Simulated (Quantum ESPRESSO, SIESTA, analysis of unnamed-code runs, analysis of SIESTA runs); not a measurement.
# Ca_i (8-fold void) in CaF2 (Fm-3m): how far do the levels depend on the k-points? (SIESTA), part 3 of 3

Question: at which Fermi levels does Ca_i (8-fold void) in CaF2 (Fm-3m) change its charge, and how much of the answer depends on the k-points? The model is a cell of 81 host atoms with 1 Ca put in.

SIESTA 5.4.2; SIESTA numerical-orbital DFT, PBEsol, DZP basis, PseudoDojo 0.4.1 potentials converted to PSML; charged supercells in a uniform background, point-charge correction with alignment at far sites.

So far. Step 2 (Band edges): The gap at this level is 6.52 eV. Step 3 (Relaxing each charge state): Against the host's sites the lattice moves most at charge −1 (0.27 Å); the smallest move among the states is 0.26 Å.

## (4) Corrections and levels

A charged cell interacts with its images and the background. The point-charge term, screened by the static dielectric constant, takes that out, and the potential far from the defect is aligned with the host's.

By state, in eV; the first energy still holds the atoms taken out or put in:

| charge | moment (μB) | energy over the host, electrons at the valence top | point-charge term | potential shift at far sites | its spread | correction |
| --- | --- | --- | --- | --- | --- | --- |
| −1 | 1 | -1036.82 | 0.247 | 0.200 | 0.090 | 0.047 |
| 0 | 0 | -1044.52 | 0.000 | - | - | 0.000 |
| +1 | 1 | -1051.04 | 0.247 | 0.076 | 0.073 | 0.323 |
| +2 | 0 | -1057.59 | 0.987 | 0.013 | 0.067 | 1.014 |

Potentials at atomic sites for charge −1, some of the atoms; distances and the model charge refer to the site on which the defect was built:

```csv
atom,distance from that site (Å),potential less the host's (eV),point-charge model (eV)
F8,2.277,-0.779,0.305
Ca43,3.020,-0.651,0.125
F56,4.596,-0.395,-0.038
F50,4.599,-0.410,-0.038
F53,4.602,-0.404,-0.038
Ca37,4.792,0.041,-0.045
F17,6.002,0.100,-0.069
F44,6.004,0.080,-0.069
Ca13,6.158,0.096,-0.078
F38,7.154,0.210,-0.102
Ca76,8.265,0.293,-0.117
```

Over the charge states the far sites scatter by a standard deviation of up to 0.09 eV about the model once its mean shift is taken off, which is the uncertainty of the alignment.

So at this level: (+2/+1) at 5.86 eV (6.56 without the correction), (+1/0) at 6.20 eV (6.52 without the correction) and (0/−1) at 7.74 eV (7.70 without the correction), in a gap of 6.52 eV. (0/−1) lies outside the gap, so the charge beyond is not the lowest at any Fermi level in the gap, within the error of the correction. Before or after the correction (+2/+1) and (+1/0) lie near a band edge or past it: the carrier may then sit in a band, where the correction doesn't apply, so these need not be levels of a bound state. At charge +1, 35 % of the majority spin lies within 4 Å of the centre, against 25 % for an even spread, which points to a carrier spread as in a band; the levels next to it are then no levels of a bound state.

## (5) SIESTA, PBEsol, DZP, 2×2×2

The k-points change from one point at (¼, ¼, ¼) to 2×2×2 shifted by half a step on the same structures. A defect state disperses through its periodic images, and a carrier in a host band fills it differently at other k-points; both move the energies of the states that hold these electrons.

defect.fdf reads:

```
SystemName                      Ca14F27
SystemLabel                     defect
NumberOfSpecies                 2
NumberOfAtoms                   82
%block ChemicalSpeciesLabel
  1   20 Ca
  2    9 F
%endblock ChemicalSpeciesLabel
LatticeConstant                 1.0 Ang
%block LatticeVectors
     0.000474000     8.266131000     8.266131000
     8.266131000     0.000474000     8.266131000
     8.266131000     8.266131000     0.000474000
%endblock LatticeVectors
AtomicCoordinatesFormat         Fractional
%block AtomicCoordinatesAndAtomicSpecies
    -0.015846612    -0.015725509     0.015369055  1
     0.249952518     0.249782175     0.250128669  2
     0.086861666     0.087201868     0.071783009  2
[... 1 atom line left out ...]
     0.247157185     0.244255177     0.595029834  2
[... 2 atom lines left out ...]
     0.245417404     0.246687236     0.912609498  2
[... 9 atom lines left out ...]
     0.087956643     0.404333550     0.752681298  2
[... 43 atom lines left out ...]
     0.928677729     0.245771216     0.911737878  2
[... 19 atom lines left out ...]
     0.166758634     0.165627205     0.833575077  1
%endblock AtomicCoordinatesAndAtomicSpecies
%block kgrid.MonkhorstPack
    2   0   0  0.50
    0   2   0  0.50
    0   0   2  0.50
%endblock kgrid.MonkhorstPack
XC.Functional                   GGA
XC.Authors                      PBEsol
PAO.BasisSize                   DZP
PAO.EnergyShift                 0.005 Ry
Mesh.Cutoff                     300 Ry
NetCharge                       2.0
OccupationFunction              FD
ElectronicTemperature           0.01 eV
MaxSCFIterations                150
SCF.MustConverge                true
SCF.Mixer.Method                Pulay
SCF.Mixer.Weight                0.2
SCF.Mixer.History               10
SCF.DM.Tolerance                1.0e-4
SCF.H.Tolerance                 1.0e-3 eV
WriteForces                     true
Charge.Mulliken                 end
SaveRho                         true
SaveElectrostaticPotential      true
Charge.Hirshfeld                end
Charge.Voronoi                  end
```

Started as:

```console
OMP_NUM_THREADS=1 siesta defect.fdf > defect.out
```

Output:

```text
Version         : 5.4.2

                           ***********************
                           *  WELCOME TO SIESTA  *
                           ***********************

[...]
reinit: Reading from file defect.fdf

reinit: -----------------------------------------------------------------------
reinit: System Name: Ca14F27
reinit: -----------------------------------------------------------------------
reinit: System Label: defect
reinit: -----------------------------------------------------------------------

initatom: Reading input for the pseudopotentials and atomic orbitals ----------
Species number:   1 Atomic number:   20 Label: Ca
Species number:   2 Atomic number:    9 Label: F

[... pseudopotential checks and orbital generation ...]

prinput: Basis input

PAO.BasisType split

%block ChemicalSpeciesLabel
    1   20 Ca                      # Species index, atomic number, species label
    2    9 F                       # Species index, atomic number, species label
%endblock ChemicalSpeciesLabel

%block PAO.Basis                 # Define Basis set
# WARNING: This information might be incomplete!
Ca                    4                    # Species label, number of l-shells
 n=3   0   1                         # n, l, Nzeta
   3.400
   1.000
 n=4   0   2                         # n, l, Nzeta
   9.113      6.702
   1.000      1.000
 n=3   1   1                         # n, l, Nzeta
   3.897
   1.000
 n=4   1   1                         # n, l, Nzeta
   9.113
   1.000
F                     2                    # Species label, number of l-shells
 n=2   0   2                         # n, l, Nzeta
   3.462      2.100
   1.000      1.000
 n=2   1   2 P   1                   # n, l, Nzeta, Polarization, NzetaPol
   4.300      2.583
   1.000      1.000
[...]
1    0.005430    0.023446   -0.020820
     2   -0.001724   -0.002512   -0.003036
     3    0.004605    0.005688   -0.000663
[...]
81   -0.000481    0.002129    0.000138
    82    0.000344    0.003624    0.006654
   Tot    0.017547   -0.000484   -0.152417
   Max    0.030604
   Res    0.009605    sqrt( Sum f_i^2 / 3N )
   Max    0.030604    constrained
[...]
Stress tensor Voigt[x,y,z,yz,xz,xy] (kbar):      -25.21      -25.25      -25.13       -0.18       -0.10       -0.08
(Free)E + p*V (eV/cell)   -65640.5965
Target enthalpy (eV/cell)   -65658.3577
[...]
siesta: Final energy (eV):
siesta:  Band Struct. =  -14118.703814
siesta:       Kinetic =   33917.493314
siesta:       Hartree =   16849.945185
siesta:         Exch. =  -12640.547951
siesta:         Corr. =    -924.929861
siesta:   Exch.-corr. =  -13565.477811
siesta:  Ion-electron =  -67353.826596
siesta:       Ion-ion =  -35506.491763
siesta:         Total =  -65658.357671
siesta:         Fermi =      -3.564136
[...]
siesta: Stress tensor (static) (eV/Ang**3):
siesta:    -0.015733   -0.000047   -0.000062
siesta:    -0.000047   -0.015758   -0.000113
siesta:    -0.000062   -0.000113   -0.015683
[...]
siesta: Cell volume =       1129.534472 Ang**3
[...]
siesta: Pressure (static):
siesta:                Solid            Molecule  Units
siesta:           0.00017126          0.00017737  Ry/Bohr**3
siesta:           0.01572432          0.01628543  eV/Ang**3
siesta:          25.19313160         26.09213389  kBar
[...]
mulliken: Qtot =      656.000

Mulliken Atomic Populations:
Atom #   charge [q] valence [e]  Species
     1     1.359362    8.640638  Ca
     2    -0.648048    7.648048  F
     3    -0.630958    7.630958  F
     4     1.338238    8.661762  Ca
     5    -0.630848    7.630848  F
[...]
7     1.338382    8.661618  Ca
[...]
79     1.302147    8.697853  Ca
    80    -0.659866    7.659866  F
    81    -0.648370    7.648370  F
    82     1.333974    8.666026  Ca
 Total     2.000000

[...]
Job completed
```

On the kept structures the largest force at this level is 0.07 eV/Å, so they are close to rest here too.

At charge +1 and −1 filled and empty levels, counted over both spins and all k-points, touch or overlap: the last carrier shares a level or a band, or the held moment keeps an electron of one spin above an empty level of the other.

By state, in eV; the first energy still holds the atoms taken out or put in:

```
charge  moment (μB)  energy over the host, electrons at the valence top  point-charge term  potential shift at far sites  its spread  correction
    −1            1                                            -1036.42              0.247                         0.189       0.083       0.058
     0            0                                            -1043.84              0.000                             -           -       0.000
    +1            1                                            -1050.71              0.247                         0.060       0.070       0.307
    +2            0                                            -1057.61              0.987                         0.013       0.068       1.013
```

Against the first level the gap goes from 6.52 to 6.52 eV, and the level that moves most, (+1/0), from 6.20 to 6.56 eV. Both gaps come from the dense mesh of the unit cell, so this step does not test the gap.

## (6) Side by side

Gap and levels in eV, each above its own valence top:

```
           level of method   gap  (+2/+1)  (+1/0)  (0/−1)           runs
SIESTA, PBEsol, DZP, k = ¼  6.52     5.86    6.20    7.74    relaxations
SIESTA, PBEsol, DZP, 2×2×2  6.52     6.20    6.56    7.48  single points
```

Values below zero or above the gap of their row lie outside the gap.

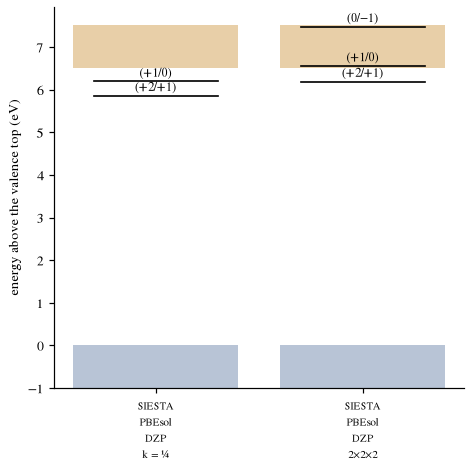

Transition levels between the valence band (below) and the conduction band (above), by level of method.

## (7) Summary of results

```
gap of the host (SIESTA, PBEsol)                  : 6.52 eV
level (plus 2/plus 1), SIESTA, PBEsol, DZP, k = ¼ : 5.86 eV above the valence top, near a band edge before or after the correction
level (plus 1/0), SIESTA, PBEsol, DZP, k = ¼      : 6.20 eV above the valence top, near a band edge before or after the correction
level (plus 2/plus 1), SIESTA, PBEsol, DZP, 2×2×2 : 6.20 eV above the valence top, near a band edge before or after the correction
level (plus 1/0), SIESTA, PBEsol, DZP, 2×2×2      : 6.56 eV above the valence top, near a band edge before or after the correction
```

What this shows: At the level trusted most (SIESTA, PBEsol, DZP, 2×2×2) the charge changes at 6.20 eV (+2/+1) above the valence top, in a gap of 6.52 eV. Without the point-charge correction (+2/+1) would lie near a band edge or past it, so the depth rests on a correction that holds for a bound carrier alone. At charge +1, 38 % of the majority spin on the atoms lies within 4 Å of the centre, against 25 % for an even spread over the atoms of the kind that holds most of it, between a bound and a band state. (+2/+1), (+1/0) and (0/−1) reach a band edge before or after the correction; the carrier may then sit in a band, where the point-charge correction doesn't apply and the value depends on how these k-points fill the band, which is not corrected here. Formation energies are not given at the first level: a reference phase is missing there, or was set aside because this basis describes it badly (a cell off by over 15 % in volume, or a metal left under stress). Only the charges −1, 0, +1 and +2 were placed; others may be stable too. SIESTA's default basis gives Ca no d functions, which their compounds' conduction bands and lattices need. What this leaves open: PBEsol makes the gap too small and tends to spread out bound carriers.

[Logs are printed without paths, hosts, clocks, repeated set-up lines and the standing remarks that a program may print on its own settings, such as how far it seeks lower states.]

[Hosts, paths, dates, database ids (printed as entryN), source tags and the programs' standing remarks are cut or masked in the printed files.]

[For some hosts the program warned that the k-mesh of the response run may be too coarse for force constants and the static dielectric constant; such warnings are not shown here.]

[Charge tables in the logs are Mulliken or Hirshfeld populations, whose sizes and signs can differ; where basis functions stand at a vacancy, SIESTA counts their charge against the missing atom's valence.]

[In relaxation paths of CP2K, step 0 can be the structure after the first move, since the trajectory file begins there, and the last row can be the final structure solved once more.]

[This study's Quantum ESPRESSO runs used version 7.5.]
